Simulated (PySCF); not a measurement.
# BSiNH6S (SMILES NBS[SiH3]) at BLYP/pc-1

Aim: the vertical singlet–triplet gap of BSiNH6S at BLYP/pc-1, from 2 runs. 

The calculation is run with PySCF 2.14.0.

2 further runs of the same task are left out: 2 set aside as unsound or not needed.

**1. The molecule**

BSiNH6S has 10 atoms, charge 0, and is taken as a singlet. As SMILES, `NBS[SiH3]`. The coordinates come from a GFN2-xTB relaxation. This is one conformer, not always the lowest.

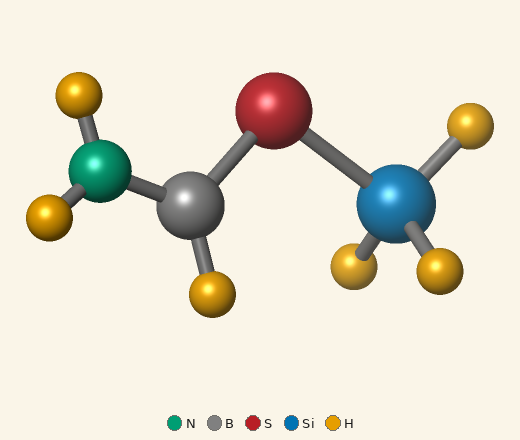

The structure, seen from a chosen angle (nitrogen teal, boron grey, sulfur red, silicon blue, hydrogen amber).

**2. The energy at BLYP/pc-1**

mol.xyz reads:

```xyz
10
BH6NSSi
N      0.256210     2.272300     0.511160
B     -0.142750     0.999850     0.148950
S      1.018680    -0.365900     0.372360
Si    -0.042260    -2.056480    -0.403450
H      1.170270     2.465720     0.887060
H     -0.323140     3.089770     0.431510
H     -1.213410     0.813570    -0.287550
H     -1.357250    -2.132750     0.223580
H     -0.178660    -1.914650    -1.849790
H      0.812310    -3.171440    -0.033830
```

job.py reads:

```python
from pyscf import gto, dft

mol = gto.Mole()
mol.atom = 'mol.xyz'
mol.verbose = 4
mol.charge = 0
mol.basis = 'pc-1'
mol.max_memory = 1860
mol.build()

mf = dft.RKS(mol, xc='blyp')
mf.conv_tol = 1e-10
mf.grids.level = 4
mf.kernel()
if not mf.converged:
    mf = mf.newton().run(mf.mo_coeff, mf.mo_occ)

energy = mf.e_tot
print(f'total energy: {energy:.8f} hartree')
```

Started as:

```bash
$ OMP_NUM_THREADS=1 python job.py
```

The log of the run:

```text
PySCF version 2.14.0

[INPUT] num. atoms = 10
[INPUT] num. electrons = 48
[INPUT] charge = 0
[INPUT] spin (= nelec alpha-beta = 2S) = 0
[INPUT] symmetry False subgroup None
[INPUT] Mole.unit = angstrom
[INPUT] Symbol           X                Y                Z      unit          X                Y                Z       unit  Magmom
[INPUT]  1 N      0.256210000000   2.272300000000   0.511160000000 AA    0.484166730375   4.294024672849   0.965952405833 Bohr   0.0
[INPUT]  2 B     -0.142750000000   0.999850000000   0.148950000000 AA   -0.269758404282   1.889442665646   0.281474706254 Bohr   0.0
[INPUT]  3 S      1.018680000000  -0.365900000000   0.372360000000 AA    1.925026208572  -0.691450788978   0.703658419743 Bohr   0.0
[INPUT]  4 Si    -0.042260000000  -2.056480000000  -0.403450000000 AA   -0.079859826024  -3.886183980646  -0.762410004956 Bohr   0.0
[INPUT]  5 H      1.170270000000   2.465720000000   0.887060000000 AA    2.211489791795   4.659535499863   1.676300456057 Bohr   0.0
[INPUT]  6 H     -0.323140000000   3.089770000000   0.431510000000 AA   -0.610646099892   5.838819087897   0.815435720011 Bohr   0.0
[INPUT]  7 H     -1.213410000000   0.813570000000  -0.287550000000 AA   -2.293012576808   1.537424483162  -0.543390747119 Bohr   0.0
[INPUT]  8 H     -1.357250000000  -2.132750000000   0.223580000000 AA   -2.564830782566  -4.030313392166   0.422504966930 Bohr   0.0
[INPUT]  9 H     -0.178660000000  -1.914650000000  -1.849790000000 AA   -0.337618469415  -3.618164124398  -3.495596487959 Bohr   0.0
[INPUT] 10 H      0.812310000000  -3.171440000000  -0.033830000000 AA    1.535043428245  -5.993153020491  -0.063929434794 Bohr   0.0

nuclear repulsion = 195.664967258848
number of shells = 24
number of NR pGTOs = 170
number of NR cGTOs = 94
basis = pc-1
ecp = {}

******** <class 'pyscf.dft.rks.RKS'> ********
method = RKS
initial guess = minao
damping factor = 0
level_shift factor = 0
DIIS = <class 'pyscf.scf.diis.CDIIS'>
diis_start_cycle = 1
diis_space = 8
diis_damp = 0
SCF conv_tol = 1e-10
SCF conv_tol_grad = None
SCF max_cycles = 50
direct_scf = True
direct_scf_tol = 1e-13
XC library pyscf.dft.libxc version 7.0.0
    S. Lehtola, C. Steigemann, M. J.T. Oliveira, and M. A.L. Marques.,  SoftwareX 7, 1–5 (2018)
XC functionals = blyp
    A. D. Becke.,  Phys. Rev. A 38, 3098 (1988)
    C. Lee, W. Yang, and R. G. Parr.,  Phys. Rev. B 37, 785 (1988)
    B. Miehlich, A. Savin, H. Stoll, and H. Preuss.,  Chem. Phys. Lett. 157, 200 (1989)
radial grids:
    Treutler-Ahlrichs [JCP 102, 346 (1995); DOI:10.1063/1.469408] (M4) radial grids

becke partition: Becke, JCP 88, 2547 (1988); DOI:10.1063/1.454033
pruning grids: <function nwchem_prune>
grids dens level: 4
symmetrized grids: False
atomic radii adjust function: <function treutler_atomic_radii_adjust>
small_rho_cutoff = 0
Set gradient conv threshold to 1e-05
Initial guess from minao.
tot grids = 207840
init E= -771.065645820226
  HOMO = -0.281229490796586  LUMO = -0.0769398923565685  gap/eV = 5.55900
cycle= 1 E= -770.866366943335  delta_E= 0.199  |g|= 0.451  |ddm|= 2.91
  HOMO = -0.138641679771989  LUMO = 0.00111110129298542  gap/eV = 3.80287
cycle= 2 E= -770.780224021525  delta_E= 0.0861  |g|= 0.748  |ddm|= 1.23
  HOMO = -0.202407073346679  LUMO = -0.0101096367057703  gap/eV = 5.23268
cycle= 3 E= -770.916235968676  delta_E= -0.136  |g|= 0.123  |ddm|= 0.841
  HOMO = -0.21162288559619  LUMO = -0.0151963717663736  gap/eV = 5.34504
cycle= 4 E= -770.920436599371  delta_E= -0.0042  |g|= 0.0347  |ddm|= 0.156
  HOMO = -0.207781619173319  LUMO = -0.0133396540176243  gap/eV = 5.29104
cycle= 5 E= -770.920775897404  delta_E= -0.000339  |g|= 0.0101  |ddm|= 0.0593
  HOMO = -0.208350705625362  LUMO = -0.0132568997561141  gap/eV = 5.30877
cycle= 6 E= -770.920810767672  delta_E= -3.49e-05  |g|= 0.00247  |ddm|= 0.0183
  HOMO = -0.208472618284694  LUMO = -0.0134589099658962  gap/eV = 5.30659
cycle= 7 E= -770.920812711336  delta_E= -1.94e-06  |g|= 0.000408  |ddm|= 0.00327
  HOMO = -0.208460922325981  LUMO = -0.0134265040842132  gap/eV = 5.30716
cycle= 8 E= -770.920812758516  delta_E= -4.72e-08  |g|= 0.000158  |ddm|= 0.000677
  HOMO = -0.208449518197619  LUMO = -0.0134338414175107  gap/eV = 5.30665
cycle= 9 E= -770.920812766642  delta_E= -8.13e-09  |g|= 5.04e-05  |ddm|= 0.000269
  HOMO = -0.208452806920726  LUMO = -0.0134326201233185  gap/eV = 5.30677
cycle= 10 E= -770.920812767462  delta_E= -8.2e-10  |g|= 4.54e-06  |ddm|= 6.26e-05
  HOMO = -0.208453545041826  LUMO = -0.013433440110356  gap/eV = 5.30677
cycle= 11 E= -770.92081276747  delta_E= -7.62e-12  |g|= 2.37e-06  |ddm|= 1.22e-05
  HOMO = -0.208453036316056  LUMO = -0.0134329240118816  gap/eV = 5.30677
Extra cycle  E= -770.92081276747  delta_E= -4.55e-13  |g|= 3.39e-06  |ddm|= 6.56e-06
converged SCF energy = -770.92081276747
total energy: -770.92081277 hartree
```

It took 8.4 s on 1 thread of AMD EPYC 9R45 (Zen 5), shared host; peak memory 0.47 GiB.

**3. The triplet**

geometry.xyz reads:

```xyz
10

N      0.256210     2.272300     0.511160
B     -0.142750     0.999850     0.148950
S      1.018680    -0.365900     0.372360
Si    -0.042260    -2.056480    -0.403450
H      1.170270     2.465720     0.887060
H     -0.323140     3.089770     0.431510
H     -1.213410     0.813570    -0.287550
H     -1.357250    -2.132750     0.223580
H     -0.178660    -1.914650    -1.849790
H      0.812310    -3.171440    -0.033830
```

run.py reads:

```python
from pyscf import gto, dft

system = gto.Mole()
system.atom = 'geometry.xyz'
system.verbose = 4
system.spin = 2
system.charge = 0
system.max_memory = 1860
system.basis = 'pc-1'
system.build()

mf = dft.UKS(system)
mf.xc = 'blyp'
mf.conv_tol = 1e-10
mf.grids.level = 4
mf.kernel()
if not mf.converged:
    mf = mf.newton().run(mf.mo_coeff, mf.mo_occ)

e_tot = mf.e_tot
print(f'total energy: {e_tot:.8f} hartree')
```

Started as:

```bash
$ OMP_NUM_THREADS=1 python run.py
```

The log of the run:

```text
PySCF version 2.14.0

[INPUT] num. atoms = 10
[INPUT] num. electrons = 48
[INPUT] charge = 0
[INPUT] spin (= nelec alpha-beta = 2S) = 2
[INPUT] symmetry False subgroup None
[INPUT] Mole.unit = angstrom
[INPUT] Symbol           X                Y                Z      unit          X                Y                Z       unit  Magmom
[INPUT]  1 N      0.256210000000   2.272300000000   0.511160000000 AA    0.484166730375   4.294024672849   0.965952405833 Bohr   0.0
[INPUT]  2 B     -0.142750000000   0.999850000000   0.148950000000 AA   -0.269758404282   1.889442665646   0.281474706254 Bohr   0.0
[INPUT]  3 S      1.018680000000  -0.365900000000   0.372360000000 AA    1.925026208572  -0.691450788978   0.703658419743 Bohr   0.0
[INPUT]  4 Si    -0.042260000000  -2.056480000000  -0.403450000000 AA   -0.079859826024  -3.886183980646  -0.762410004956 Bohr   0.0
[INPUT]  5 H      1.170270000000   2.465720000000   0.887060000000 AA    2.211489791795   4.659535499863   1.676300456057 Bohr   0.0
[INPUT]  6 H     -0.323140000000   3.089770000000   0.431510000000 AA   -0.610646099892   5.838819087897   0.815435720011 Bohr   0.0
[INPUT]  7 H     -1.213410000000   0.813570000000  -0.287550000000 AA   -2.293012576808   1.537424483162  -0.543390747119 Bohr   0.0
[INPUT]  8 H     -1.357250000000  -2.132750000000   0.223580000000 AA   -2.564830782566  -4.030313392166   0.422504966930 Bohr   0.0
[INPUT]  9 H     -0.178660000000  -1.914650000000  -1.849790000000 AA   -0.337618469415  -3.618164124398  -3.495596487959 Bohr   0.0
[INPUT] 10 H      0.812310000000  -3.171440000000  -0.033830000000 AA    1.535043428245  -5.993153020491  -0.063929434794 Bohr   0.0

nuclear repulsion = 195.664967258848
number of shells = 24
number of NR pGTOs = 170
number of NR cGTOs = 94
basis = pc-1
ecp = {}

[... 36 lines left out ...]
[... the frontier-level lines of each cycle are left out ...]
[... 5 lines left out ...]
[... 5 lines left out ...]
[... 5 lines left out ...]
[... 5 lines left out ...]
[... 5 lines left out ...]
[... 5 lines left out ...]
[... 5 lines left out ...]
[... 5 lines left out ...]
[... 5 lines left out ...]
[... 5 lines left out ...]

cycle= 11 E= -770.727965787426  delta_E= -1.28e-06  |g|= 0.000692  |ddm|= 0.00686


cycle= 12 E= -770.727966184575  delta_E= -3.97e-07  |g|= 0.000291  |ddm|= 0.00171


cycle= 13 E= -770.727966252298  delta_E= -6.77e-08  |g|= 0.000137  |ddm|= 0.0023


cycle= 14 E= -770.72796626151  delta_E= -9.21e-09  |g|= 7.56e-05  |ddm|= 0.00104


cycle= 15 E= -770.727966267151  delta_E= -5.64e-09  |g|= 2.2e-05  |ddm|= 0.000417


cycle= 16 E= -770.727966267325  delta_E= -1.74e-10  |g|= 1.23e-05  |ddm|= 5.8e-05


cycle= 17 E= -770.72796626745  delta_E= -1.25e-10  |g|= 5.17e-06  |ddm|= 8.06e-05


cycle= 18 E= -770.727966267479  delta_E= -2.81e-11  |g|= 9.09e-07  |ddm|= 3.14e-05


Extra cycle  E= -770.727966267436  delta_E= 4.3e-11  |g|= 6.63e-06  |ddm|= 8.55e-05
converged SCF energy = -770.727966267436  <S^2> = 2.0031635  2S+1 = 3.0021083
total energy: -770.72796627 hartree
```

It took 20 s on 1 thread of AMD EPYC 9R45 (Zen 5), shared host; peak memory 0.5 GiB.

**4. Results**

Level: BLYP/pc-1.

| quantity | value |
| --- | --- |
| singlet: total energy | -770.92081 Eh |
| singlet: dipole moment | 1.70 D |
| singlet: HOMO energy | -5.67 eV |
| singlet: LUMO energy | -0.37 eV |
| singlet: HOMO–LUMO gap | 5.31 eV |
| triplet: total energy | -770.72797 Eh |
| triplet: dipole moment | 2.03 D |
| triplet: HOMO energy (highest over α and β) | -0.80 eV |
| triplet: ⟨S²⟩ | 2.003 |
| vertical energy of the triplet above the singlet | 5.248 eV |

In words: At this shape the triplet lies 5.25 eV (121 kcal/mol) above the singlet.
